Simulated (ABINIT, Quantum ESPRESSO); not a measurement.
# One crystal, two programs: phonons of Al

Aluminum (Al), cubic, space group Fm3̄m (No. 225). All runs use PBEsol. The cells differ a little: a = 4.015 Å (ABINIT) and a = 4.012 Å (Quantum ESPRESSO).

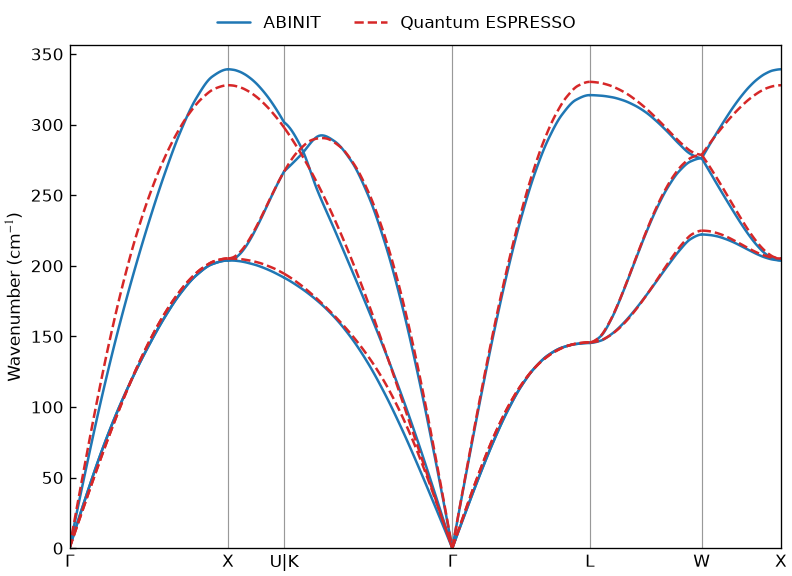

| branch at X | ABINIT (cm⁻¹) | Quantum ESPRESSO (cm⁻¹) |
| --- | --- | --- |
| 1 | 204 | 205 |
| 2 | 204 | 205 |
| 3 | 339 | 328 |

The largest difference at the labelled points that lie on all the meshes is 11.3 cm⁻¹, at X between ABINIT and Quantum ESPRESSO: 3.3 % of the highest frequency. The largest difference on the whole path is 20.0 cm⁻¹, between Γ and X, about 40 % of the way from Γ, where both curves are interpolated. Besides the program, at least the smearing, the cutoffs and the k-point meshes differ between the runs.

Values given without a source come from calculations.

Measured cost of this study's runs, whether or not they are used above (PBEsol, Al, 1 atom), on shared hosts:

| program | run | k-mesh | cutoff | q-mesh | hardware | wall time |
| --- | --- | --- | --- | --- | --- | --- |
| Quantum ESPRESSO's ph.x | phonons by linear response | 16×16×16 | 40 Ry | 4×4×4 | 4 MPI ranks of Intel Xeon at 2.70GHz | 7.7 min |
| Quantum ESPRESSO's matdyn.x | phonon dispersion | 16×16×16 | 40 Ry | 4×4×4 | 1 thread of Intel Xeon at 2.70GHz | 0.71 s |

Each time is that of one step. Some steps read the files of earlier runs, which need not all be listed here.

[This study's Quantum ESPRESSO runs used version 7.5.]
